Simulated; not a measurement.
**Run report: ZnO, geometry relaxation (part 1 of 2)**

- system: ZnO (P4₂/mnm, 8 atoms in the cell)
- method: DFT PBE, scalar-relativistic, plane waves, PAW, no spin polarisation

The structure derives from a Materials Project entry. It belongs to a series of runs on one base structure; here: relaxed functional: PBE.

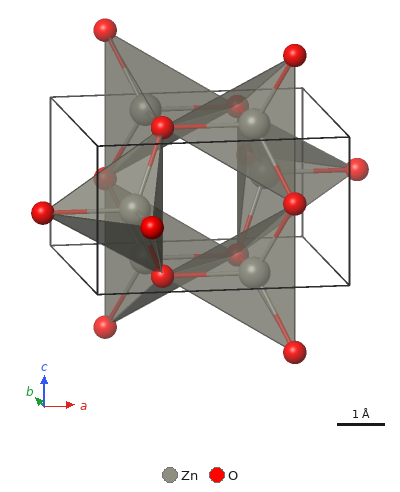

Figure 1. The starting structure (polyhedral view of the cell of the calculation, seen slightly off an axis; polyhedra are completed across the faces of the cell).

Key numbers:

- outcome: converged
- space group (tolerance 0.01 Å): P4₂/mnm (136)
- electrons treated: 72
- free energy: −15547.2051 eV
- Fermi energy: 6.617 eV
- gap on the k-point mesh: 0.76 eV
- pressure: 0.02 GPa
- final volume: 103.13 Å³
- largest force (length of the vector) at the end: 0.003 eV/Å
- final cell: a = 5.609 Å, b = 5.609 Å, c = 3.279 Å, α = 90.00°, β = 90.00°, γ = 90.00°
- hardware: 2 threads of Intel Xeon @ 2.70GHz, 189 GiB of memory available, shared host
- wall time: 50 s (CPU time 99 s)
- peak memory: 0.53 GiB

The input:
```yaml
crystal:
  lattice:
    - [5.51757007, 0.0, 0.0]
    - [0.0, 5.51757007, 0.0]
    - [0.0, 0.0, 3.25877877]
  atoms:
    - { symbol: Zn, position: [0.18197284, 0.18197284, 0.5] }
    - { symbol: Zn, position: [0.81802716, 0.81802716, 0.5] }
    - { symbol: Zn, position: [0.68197284, 0.31802716, 0.0] }
    - { symbol: Zn, position: [0.31802716, 0.68197284, 0.0] }
    - { symbol: O, position: [0.81724723, 0.18275277, 0.5] }
    - { symbol: O, position: [0.18275277, 0.81724723, 0.5] }
    - { symbol: O, position: [0.68275277, 0.68275277, 0.0] }
    - { symbol: O, position: [0.31724723, 0.31724723, 0.0] }
basis:
  ecutwfc: 420
kpoints:
  mp_grid: { grid: [6, 6, 8] }
hamiltonian:
  xc: pbe
scf:
  occupations: { method: gaussian, width: 0.02 }
output:
  forces: true
  stress: true
  eigenvalues: true
relax:
  adjacent_minimum: "off"
  f_tol: 0.01
  max_steps: 60
  cell: { stress_tol: 0.05 }
```

Launched with:
```bash
dft run input.yaml --threads 2 --pin off --max-ram 5120MiB --backend cpu --events-out ev --progress --plain --runs-dir out
```

Output:
```
Engine: dft, x86_64-unknown-linux-gnu
Pseudopotentials: kind: paw
Pseudopotential: Zn, paw, valence charge 12, recommended cutoff 420 eV (normal), Zn.paw
Pseudopotential: O, paw, valence charge 6, recommended cutoff 420 eV (normal), O.paw
Functional definition: PBE
  parameter kappa = 0.804
  parameter beta = 0.06672455060314922
  exchange = pbe_x(kappa = kappa, mu = beta*pi^2/3)
  correlation = pbe_c(beta = beta)
Crystal: 8 atoms, lattice volume = 99.209 Å³
Basis set: ecut = 420 eV, 1967 PW (Γ), exchange–correlation on 80×80×48 points (8 copies of the dense FFT grid, shifted against one another)
Bands: 44, of which v1, the nominal top of the filled ones, is band 36 counted from 1 (35 counted from 0)
Symmetry: 16 space group operations
Space group: P42/mnm (ITA 136), of the structure as read, at distance tolerance 4.6e-5 Å
k-points: 50 of 288
Non-local potential: Zn, projectors of the file, l = 0: 2, l = 1: 2, l = 2: 3, l = 3: 1
Non-local potential: O, projectors of the file, l = 0: 2, l = 1: 2, l = 2: 1
PAW form: soft (Blöchl's): semilocal exchange-correlation on the pseudo side does not see the compensation charge
PAW one-centre angular grid: Zn, 590 points (default); XC on 64 Gauss nodes
PAW one-centre angular grid: O, 110 points (default); XC on 64 Gauss nodes
Initial density: superposition of atomic densities (neutral atoms: chi_scale 0, normalization atom), corrected by the library's trained network
Initial wavefunctions: pseudopotential atomic-orbital guess
Functional: x = pbe(κ = 0.804, μ = 0.2195149727645171), c = pbe(β = 0.06672455060314922)
SCF iter   1: F=—  HF=-15547.143558 eV  |F-HF|=—  |Δ(HF+E_count)|=         —  Δρ=1.43e-3  dr2=1.06e-3  ethr=1.77e-3  ⟨swp⟩=6.3  Hψ=8489  notcnv=0  defer=1
preconditioner: auto → Resta (q_TF=auto, 2.586 Å⁻¹)  ε∞=7.3  [insulator: Δε(μ)=0.821 eV  Ē_g=12.604 eV  σ=0.020 eV  W_gap=1.00  n_scr=38 (ndim 8)  ℏωp=31.6 eV  f_vac=0.068  D(μ)=0.00/eV (n_scr^D=0)  ε∞_Penn≈7.3]
SCF iter   2: F=—  HF=-15547.145951 eV  |F-HF|=—  |Δ(HF+E_count)|=   2.39e-3  Δρ=5.72e-4  dr2=1.40e-4  ethr=1.47e-6  ⟨swp⟩=2.6  Hψ=4733  notcnv=0  defer=90
SCF iter   3: F=—  HF=-15547.146013 eV  |F-HF|=—  |Δ(HF+E_count)|=   6.18e-5  Δρ=4.09e-4  dr2=1.22e-4  ethr=1.94e-7  ⟨swp⟩=2.0  Hψ=3661  notcnv=0  defer=90
SCF iter   4: F=—  HF=-15547.146072 eV  |F-HF|=—  |Δ(HF+E_count)|=   5.93e-5  Δρ=1.25e-4  dr2=1.33e-5  ethr=1.69e-7  ⟨swp⟩=2.2  Hψ=3660  notcnv=0  defer=90
SCF iter   5: F=—  HF=-15547.146097 eV  |F-HF|=—  |Δ(HF+E_count)|=   2.48e-5  Δρ=4.36e-5  dr2=1.83e-6  ethr=1.85e-8  ⟨swp⟩=2.0  Hψ=3588  notcnv=0  defer=90
SCF iter   6: F=—  HF=-15547.146098 eV  |F-HF|=—  |Δ(HF+E_count)|=   1.03e-6  Δρ=2.76e-5  dr2=6.53e-7  ethr=2.54e-9  ⟨swp⟩=2.0  Hψ=3797  notcnv=0  defer=90
SCF iter   7: F=-15547.146098 eV  HF=-15547.146098 eV  |F-HF|=2.34e-8  |Δ(HF+E_count)|=   6.31e-8  Δρ=6.69e-6  dr2=4.46e-8  ethr=1.39e-10  ⟨swp⟩=6.3  Hψ=9908  notcnv=0
SCF 1 converged in 7 iterations: F = -15547.146098 eV  dr2 = 4.46e-8
  greatest PAW one-centre occupation: 0.987 electrons in one spin orbital (limit 2), on the Zn atom at site 3 (counted from 0), in its partial waves of l = 2
relax step   1: F+E_penalty+E_count = -15547.14609807 eV  Δ(F+E_penalty+E_count) = +0.000e0 eV  max|allowed force component| = 2.505e-2 eV/Å  Δτ_max = 0.0000 Å  P = +5.006 GPa  Ω = 99.209 Å³  (7 SCF iters, dr2 threshold 1.00e-7 eV, accepted)
Crystal: 8 atoms, lattice volume = 101.138 Å³
Basis set: ecut = 420 eV, 1999 PW (Γ), exchange–correlation on 80×80×48 points (8 copies of the dense FFT grid, shifted against one another)
Initial density: handed on by an earlier stage of this run
Initial wavefunctions: those handed on with the density
iter 1 solved again at ethr=4.81e-6 eV; its pass at ethr=3.10e-3 eV (dr2=3.46e-3 eV) is discarded
SCF iter   1: F=—  HF=-15547.182140 eV  |F-HF|=—  |Δ(HF+E_count)|=         —  Δρ=1.98e-3  dr2=3.39e-3  ethr=4.81e-6  ⟨swp⟩=2.5  Hψ=9697  notcnv=0
preconditioner: auto → Resta (q_TF=auto, 2.578 Å⁻¹)  ε∞=7.3  [insulator: Δε(μ)=0.769 eV  Ē_g=12.448 eV  σ=0.020 eV  W_gap=1.00  n_scr=38 (ndim 8)  ℏωp=31.3 eV  f_vac=0.078  D(μ)=0.00/eV (n_scr^D=0)  ε∞_Penn≈7.3]
SCF iter   2: F=—  HF=-15547.181253 eV  |F-HF|=—  |Δ(HF+E_count)|=   8.88e-4  Δρ=6.05e-4  dr2=3.11e-4  ethr=4.71e-6  ⟨swp⟩=2.0  Hψ=4173  notcnv=0
SCF iter   3: F=—  HF=-15547.181223 eV  |F-HF|=—  |Δ(HF+E_count)|=   2.93e-5  Δρ=3.67e-4  dr2=1.73e-4  ethr=4.31e-7  ⟨swp⟩=3.0  Hψ=4194  notcnv=0
SCF iter   4: F=—  HF=-15547.181267 eV  |F-HF|=—  |Δ(HF+E_count)|=   4.38e-5  Δρ=2.60e-4  dr2=4.80e-5  ethr=2.40e-7  ⟨swp⟩=2.1  Hψ=3774  notcnv=0
SCF iter   5: F=—  HF=-15547.181269 eV  |F-HF|=—  |Δ(HF+E_count)|=   1.55e-6  Δρ=7.38e-5  dr2=4.06e-6  ethr=6.67e-8  ⟨swp⟩=2.0  Hψ=3800  notcnv=0
SCF iter   6: F=-15547.181275 eV  HF=-15547.181275 eV  |F-HF|=5.14e-7  |Δ(HF+E_count)|=   6.28e-6  Δρ=1.43e-5  dr2=1.99e-7  ethr=1.11e-9  ⟨swp⟩=6.2  Hψ=9865  notcnv=0
SCF 2 converged in 6 iterations: F = -15547.181275 eV  dr2 = 1.99e-7
  greatest PAW one-centre occupation: 0.987 electrons in one spin orbital (limit 2), on the Zn atom at site 1 (counted from 0), in its partial waves of l = 2
relax step   2: F+E_penalty+E_count = -15547.18127534 eV  Δ(F+E_penalty+E_count) = -3.518e-2 eV  max|allowed force component| = 8.014e-3 eV/Å  Δτ_max = 0.0028 Å  P = +2.284 GPa  Ω = 101.138 Å³  energy of the carried Pulay correction = -8.176e-3 eV  (6 SCF iters, dr2 threshold 8.00e-7 eV, accepted)
Crystal: 8 atoms, lattice volume = 102.825 Å³
Basis set: ecut = 420 eV, 2015 PW (Γ), exchange–correlation on 80×80×48 points (8 copies of the dense FFT grid, shifted against one another)
iter 1 solved again at ethr=3.54e-6 eV; its pass at ethr=3.10e-3 eV (dr2=2.55e-3 eV) is discarded
SCF iter   1: F=—  HF=-15547.187358 eV  |F-HF|=—  |Δ(HF+E_count)|=         —  Δρ=1.68e-3  dr2=2.46e-3  ethr=3.54e-6  ⟨swp⟩=2.6  Hψ=10875  notcnv=0
preconditioner: auto → Resta (q_TF=auto, 2.571 Å⁻¹)  ε∞=7.3  [insulator: Δε(μ)=0.750 eV  Ē_g=12.343 eV  σ=0.020 eV  W_gap=1.00  n_scr=38 (ndim 8)  ℏωp=31.1 eV  f_vac=0.081  D(μ)=0.00/eV (n_scr^D=0)  ε∞_Penn≈7.3]
SCF iter   2: F=—  HF=-15547.186736 eV  |F-HF|=—  |Δ(HF+E_count)|=   6.22e-4  Δρ=5.38e-4  dr2=2.42e-4  ethr=3.42e-6  ⟨swp⟩=2.0  Hψ=3945  notcnv=0
SCF iter   3: F=—  HF=-15547.186679 eV  |F-HF|=—  |Δ(HF+E_count)|=   5.75e-5  Δρ=3.28e-4  dr2=1.37e-4  ethr=3.36e-7  ⟨swp⟩=2.9  Hψ=4204  notcnv=0
SCF iter   4: F=—  HF=-15547.186716 eV  |F-HF|=—  |Δ(HF+E_count)|=   3.70e-5  Δρ=2.28e-4  dr2=3.84e-5  ethr=1.91e-7  ⟨swp⟩=2.1  Hψ=3775  notcnv=0
SCF iter   5: F=—  HF=-15547.186717 eV  |F-HF|=—  |Δ(HF+E_count)|=   1.41e-6  Δρ=6.50e-5  dr2=3.20e-6  ethr=5.33e-8  ⟨swp⟩=2.0  Hψ=3800  notcnv=0
SCF iter   6: F=-15547.186723 eV  HF=-15547.186722 eV  |F-HF|=4.15e-7  |Δ(HF+E_count)|=   5.20e-6  Δρ=1.29e-5  dr2=1.62e-7  ethr=1.11e-9  ⟨swp⟩=6.3  Hψ=9901  notcnv=0
SCF 3 converged in 6 iterations: F = -15547.186723 eV  dr2 = 1.62e-7
relax step   3: F+E_penalty+E_count = -15547.18672259 eV  Δ(F+E_penalty+E_count) = -5.447e-3 eV  max|allowed force component| = 6.371e-3 eV/Å  Δτ_max = 0.0044 Å  P = +0.101 GPa  Ω = 102.825 Å³  energy of the carried Pulay correction = -1.520e-2 eV  (6 SCF iters, dr2 threshold 8.00e-7 eV, accepted)
Crystal: 8 atoms, lattice volume = 102.914 Å³
iter 1 solved again at ethr=1.45e-8 eV; its pass at ethr=3.10e-3 eV (dr2=1.05e-5 eV) is discarded
SCF iter   1: F=—  HF=-15547.186458 eV  |F-HF|=—  |Δ(HF+E_count)|=         —  Δρ=1.20e-4  dr2=9.86e-6  ethr=1.45e-8  ⟨swp⟩=2.1  Hψ=9519  notcnv=0
preconditioner: auto → Resta (q_TF=auto, 2.571 Å⁻¹)  ε∞=7.3  [insulator: Δε(μ)=0.763 eV  Ē_g=12.353 eV  σ=0.020 eV  W_gap=1.00  n_scr=38 (ndim 8)  ℏωp=31.1 eV  f_vac=0.078  D(μ)=0.00/eV (n_scr^D=0)  ε∞_Penn≈7.3]
SCF iter   2: F=—  HF=-15547.186402 eV  |F-HF|=—  |Δ(HF+E_count)|=   5.51e-5  Δρ=5.15e-5  dr2=1.72e-6  ethr=1.37e-8  ⟨swp⟩=2.0  Hψ=3771  notcnv=0
SCF iter   3: F=—  HF=-15547.186403 eV  |F-HF|=—  |Δ(HF+E_count)|=   8.96e-8  Δρ=2.34e-5  dr2=6.47e-7  ethr=2.39e-9  ⟨swp⟩=2.0  Hψ=3345  notcnv=0
SCF iter   4: F=—  HF=-15547.186403 eV  |F-HF|=—  |Δ(HF+E_count)|=   2.15e-7  Δρ=1.16e-5  dr2=1.37e-7  ethr=8.98e-10  ⟨swp⟩=2.0  Hψ=3725  notcnv=0
SCF iter   5: F=-15547.186403 eV  HF=-15547.186403 eV  |F-HF|=2.19e-8  |Δ(HF+E_count)|=   8.41e-8  Δρ=5.81e-6  dr2=3.42e-8  ethr=5.75e-11  ⟨swp⟩=4.6  Hψ=7900  notcnv=0
SCF 4 converged in 5 iterations: F = -15547.186403 eV  dr2 = 3.42e-8
relax step   4: F+E_penalty+E_count = -15547.18640289 eV  Δ(F+E_penalty+E_count) = +3.197e-4 eV  max|allowed force component| = 4.283e-3 eV/Å  Δτ_max = 0.0004 Å  P = -0.004 GPa  Ω = 102.914 Å³  energy of the carried Pulay correction = -1.557e-2 eV  (5 SCF iters, dr2 threshold 4.14e-8 eV, accepted)
Initial wavefunctions: pseudopotential atomic-orbital guess (no wavefunctions were taken with the density)
iter 1 solved again at ethr=1.88e-7 eV; its pass at ethr=3.10e-3 eV (dr2=1.35e-4 eV) is discarded
SCF iter   1: F=—  HF=-15547.199676 eV  |F-HF|=—  |Δ(HF+E_count)|=         —  Δρ=6.14e-4  dr2=2.99e-5  ethr=1.88e-7  ⟨swp⟩=3.0  Hψ=14308  notcnv=0
preconditioner: auto → Resta (q_TF=auto, 2.571 Å⁻¹)  ε∞=7.3  [insulator: Δε(μ)=0.766 eV  Ē_g=12.355 eV  σ=0.020 eV  W_gap=1.00  n_scr=38 (ndim 8)  ℏωp=31.1 eV  f_vac=0.078  D(μ)=0.00/eV (n_scr^D=0)  ε∞_Penn≈7.3]
SCF iter   2: F=—  HF=-15547.203596 eV  |F-HF|=—  |Δ(HF+E_count)|=   3.92e-3  Δρ=3.25e-4  dr2=1.67e-5  ethr=4.16e-8  ⟨swp⟩=2.0  Hψ=4095  notcnv=0
SCF iter   3: F=—  HF=-15547.204643 eV  |F-HF|=—  |Δ(HF+E_count)|=   1.05e-3  Δρ=1.37e-4  dr2=1.44e-6  ethr=2.31e-8  ⟨swp⟩=2.2  Hψ=3633  notcnv=0
SCF iter   4: F=—  HF=-15547.204883 eV  |F-HF|=—  |Δ(HF+E_count)|=   2.40e-4  Δρ=2.09e-5  dr2=2.51e-7  ethr=2.00e-9  ⟨swp⟩=2.0  Hψ=4000  notcnv=0
SCF iter   5: F=—  HF=-15547.204882 eV  |F-HF|=—  |Δ(HF+E_count)|=   1.20e-7  Δρ=5.24e-6  dr2=8.05e-9  ethr=3.48e-10  ⟨swp⟩=2.0  Hψ=3800  notcnv=0
SCF iter   6: F=—  HF=-15547.204883 eV  |F-HF|=—  |Δ(HF+E_count)|=   1.33e-7  Δρ=3.19e-6  dr2=7.53e-9  ethr=1.12e-11  ⟨swp⟩=2.0  Hψ=4000  notcnv=0
SCF iter   7: F=—  HF=-15547.204883 eV  |F-HF|=—  |Δ(HF+E_count)|=   3.53e-8  Δρ=6.41e-7  dr2=6.15e-10  ethr=1.05e-11  ⟨swp⟩=2.9  Hψ=4038  notcnv=0
SCF iter   8: F=—  HF=-15547.204883 eV  |F-HF|=—  |Δ(HF+E_count)|=   1.46e-9  Δρ=4.79e-7  dr2=3.23e-10  ethr=1.00e-12  ⟨swp⟩=2.3  Hψ=3677  notcnv=0
SCF iter   9: F=-15547.204883 eV  HF=-15547.204883 eV  |F-HF|=9.09e-12  |Δ(HF+E_count)|=  1.35e-10  Δρ=9.41e-8  dr2=1.26e-11  ethr=1.00e-12  ⟨swp⟩=2.8  Hψ=8880  notcnv=0
SCF 5 converged in 9 iterations: F = -15547.204883 eV  dr2 = 1.26e-11
relax step   5: F+E_penalty+E_count = -15547.20488257 eV  Δ(F+E_penalty+E_count) = -1.848e-2 eV  max|allowed force component| = 4.923e-3 eV/Å  Δτ_max = 0.0000 Å  P = +0.242 GPa  Ω = 102.914 Å³  stress off target by 2.61e-1 GPa  SCF on the basis re-selected at this cell (its energy is not comparable with the rows above)  (9 SCF iters)
basis re-selected at this cell: Δ(F+E_penalty+E_count) = -1.848e-2 eV, ΔP = +0.246 GPa vs the last step (what re-selecting the basis moved, of the pressure what is left beyond the Pulay correction that the steps carried, after the strain that the cell walked since its last selection, with what the two solves' SCF thresholds leave and, on support functions, any second-order correction that the steps lacked; it is no measure of the basis error at this ecutwfc). This SCF's stress stands 2.61e-1 GPa from its target on what of the cell is left free (relax.cell.stress_tol is 5.00e-2 GPa) and its largest allowed force component is 4.92e-3 eV/Å (relax.f_tol is 1.00e-2 eV/Å): not within both, so this SCF does not close the relaxation
Crystal: 8 atoms, lattice volume = 103.134 Å³
Basis set: ecut = 420 eV, 2031 PW (Γ), exchange–correlation on 80×80×48 points (8 copies of the dense FFT grid, shifted against one another)
iter 1 solved again at ethr=1.38e-7 eV; its pass at ethr=3.10e-3 eV (dr2=9.91e-5 eV) is discarded
SCF iter   1: F=—  HF=-15547.204292 eV  |F-HF|=—  |Δ(HF+E_count)|=         —  Δρ=4.18e-4  dr2=8.91e-5  ethr=1.38e-7  ⟨swp⟩=2.6  Hψ=9454  notcnv=0
preconditioner: auto → Resta (q_TF=auto, 2.570 Å⁻¹)  ε∞=7.3  [insulator: Δε(μ)=0.757 eV  Ē_g=12.340 eV  σ=0.020 eV  W_gap=1.00  n_scr=38 (ndim 8)  ℏωp=31.0 eV  f_vac=0.078  D(μ)=0.00/eV (n_scr^D=0)  ε∞_Penn≈7.3]
SCF iter   2: F=—  HF=-15547.204220 eV  |F-HF|=—  |Δ(HF+E_count)|=   7.23e-5  Δρ=1.97e-4  dr2=1.89e-5  ethr=1.24e-7  ⟨swp⟩=2.6  Hψ=4026  notcnv=0
SCF iter   3: F=—  HF=-15547.204217 eV  |F-HF|=—  |Δ(HF+E_count)|=   2.64e-6  Δρ=6.23e-5  dr2=3.47e-6  ethr=2.62e-8  ⟨swp⟩=2.0  Hψ=3430  notcnv=0
SCF iter   4: F=—  HF=-15547.204217 eV  |F-HF|=—  |Δ(HF+E_count)|=   9.17e-8  Δρ=2.79e-5  dr2=6.60e-7  ethr=4.82e-9  ⟨swp⟩=2.0  Hψ=3798  notcnv=0
SCF iter   5: F=—  HF=-15547.204217 eV  |F-HF|=—  |Δ(HF+E_count)|=   3.22e-7  Δρ=1.55e-5  dr2=2.16e-7  ethr=2.36e-10  ⟨swp⟩=5.0  Hψ=9009  notcnv=0
SCF iter   6: F=-15547.204217 eV  HF=-15547.204217 eV  |F-HF|=1.88e-8  |Δ(HF+E_count)|=   7.21e-8  Δρ=2.98e-6  dr2=9.64e-9  ethr=2.36e-10  ⟨swp⟩=4.7  Hψ=8545  notcnv=0
SCF 6 converged in 6 iterations: F = -15547.204217 eV  dr2 = 9.64e-9
relax step   6: F+E_penalty+E_count = -15547.20421730 eV  Δ(F+E_penalty+E_count) = +6.653e-4 eV  max|allowed force component| = 1.807e-3 eV/Å  Δτ_max = 0.0016 Å  P = +0.016 GPa  Ω = 103.134 Å³  energy of the carried Pulay correction = -9.043e-4 eV  (6 SCF iters, dr2 threshold 1.70e-7 eV, accepted)
iter 1 solved again at ethr=9.22e-8 eV; its pass at ethr=3.10e-3 eV (dr2=6.64e-5 eV) is discarded
SCF iter   1: F=—  HF=-15547.205061 eV  |F-HF|=—  |Δ(HF+E_count)|=         —  Δρ=7.89e-5  dr2=1.97e-7  ethr=9.22e-8  ⟨swp⟩=3.0  Hψ=14483  notcnv=0
preconditioner: auto → Resta (q_TF=auto, 2.570 Å⁻¹)  ε∞=7.3  [insulator: Δε(μ)=0.759 eV  Ē_g=12.342 eV  σ=0.020 eV  W_gap=1.00  n_scr=38 (ndim 8)  ℏωp=31.0 eV  f_vac=0.077  D(μ)=0.00/eV (n_scr^D=0)  ε∞_Penn≈7.3]
SCF iter   2: F=—  HF=-15547.205108 eV  |F-HF|=—  |Δ(HF+E_count)|=   4.66e-5  Δρ=4.15e-5  dr2=1.04e-7  ethr=2.74e-10  ⟨swp⟩=2.0  Hψ=4000  notcnv=0
SCF iter   3: F=—  HF=-15547.205135 eV  |F-HF|=—  |Δ(HF+E_count)|=   2.66e-5  Δρ=1.56e-5  dr2=1.05e-8  ethr=1.45e-10  ⟨swp⟩=2.0  Hψ=3648  notcnv=0
SCF iter   4: F=—  HF=-15547.205139 eV  |F-HF|=—  |Δ(HF+E_count)|=   4.55e-6  Δρ=1.25e-6  dr2=5.45e-10  ethr=1.45e-11  ⟨swp⟩=2.0  Hψ=3997  notcnv=0
SCF iter   5: F=—  HF=-15547.205139 eV  |F-HF|=—  |Δ(HF+E_count)|=   1.49e-8  Δρ=5.05e-7  dr2=2.77e-10  ethr=1.00e-12  ⟨swp⟩=4.2  Hψ=7745  notcnv=0
SCF iter   6: F=—  HF=-15547.205139 eV  |F-HF|=—  |Δ(HF+E_count)|=  6.51e-10  Δρ=3.36e-7  dr2=9.10e-11  ethr=1.00e-12  ⟨swp⟩=2.0  Hψ=3681  notcnv=0
SCF iter   7: F=-15547.205139 eV  HF=-15547.205139 eV  |F-HF|=9.09e-12  |Δ(HF+E_count)|=  8.00e-11  Δρ=8.90e-8  dr2=5.86e-12  ethr=1.00e-12  ⟨swp⟩=4.0  Hψ=7177  notcnv=0
SCF 7 converged in 7 iterations: F = -15547.205139 eV  dr2 = 5.86e-12
relax step   7: F+E_penalty+E_count = -15547.20513914 eV  Δ(F+E_penalty+E_count) = -9.218e-4 eV  max|allowed force component| = 1.775e-3 eV/Å  Δτ_max = 0.0000 Å  P = +0.021 GPa  Ω = 103.134 Å³  stress off target by 4.42e-2 GPa  SCF on the basis re-selected at this cell (its energy is not comparable with the rows above)  (7 SCF iters)
```
